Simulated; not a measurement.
# Relaxation around Ta on the Al site in AlAs

Ta on the Al site in AlAs, a crystal with space group F4̄3m: charge state +1, in a supercell of 54 atoms whose total spin moment was set to 1 μB. The atoms were relaxed with r²SCAN.

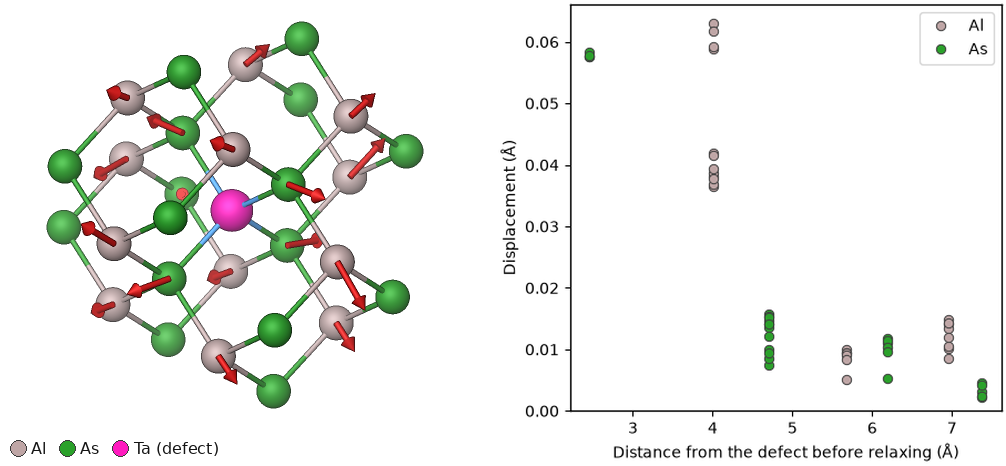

Left: the surroundings of the defect before relaxing, with arrows 24 times as long as the displacements. Right: how far each other atom moves.

The nearest neighbours of the Ta atom are four As. Their distance from it grows from 2.46 to 2.51 Å on average. The largest displacement of another atom is 0.06 Å; beyond 6.0 Å, half the shortest distance between a defect and its periodic image, no atom moves by more than 0.02 Å.

Run time: 32 min on 4 threads of Arm Neoverse V2, shared host (relaxation of atoms, r2SCAN, spin-polarised, TaAl26As27, 54 atoms, charge +1, k-mesh 2×2×2, cutoff 500 eV).
